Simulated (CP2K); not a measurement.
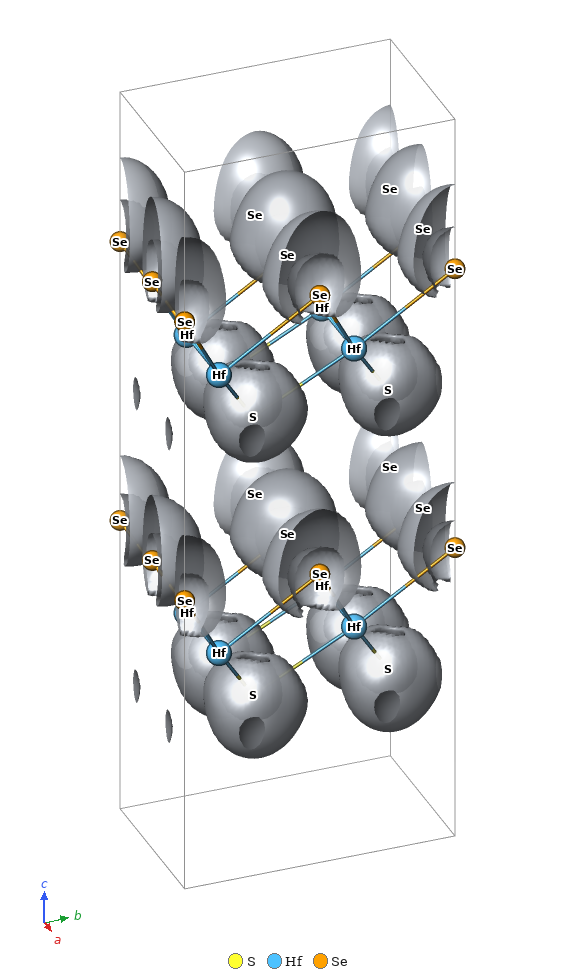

The picture shows: HfSeS (slab). Isosurface of the ELF at 0.8 (grey), seen slightly off an axis. Core shells and regions of very low density are left out. Sticks mark near contacts.

The calculation used Kohn-Sham DFT of a periodic cell, PBE with D3(BJ), GTH-PBE with SR-DZVP basis (CP2K).

Core electrons are replaced by pseudopotentials, and the valence fields are smoothed inside the atomic spheres.

> Describe the localisation domains.

At this value the surface marks out two regions wrapped around S (the valence shell of each) and two regions wrapped around Se (the valence shell of each), counted in one cell of 6 atoms. Counts are for one cell; the picture repeats the cell along the surface.

Values along the shortest contacts:
Hf–S (2.54 Å): the ELF peaks at about 0.90 in the valence shell of S, 1.0 Å from its nucleus, and is about 0.70 at the midpoint. Hf–Se (2.67 Å): the ELF is about 0.45 at the midpoint.

Run time: the PBE+D3(BJ) relaxation behind this (6 atoms in its input) needed 7.2 min of wall time on 4 threads of Intel Xeon 6975P-C (Granite Rapids). The host was shared with other jobs.
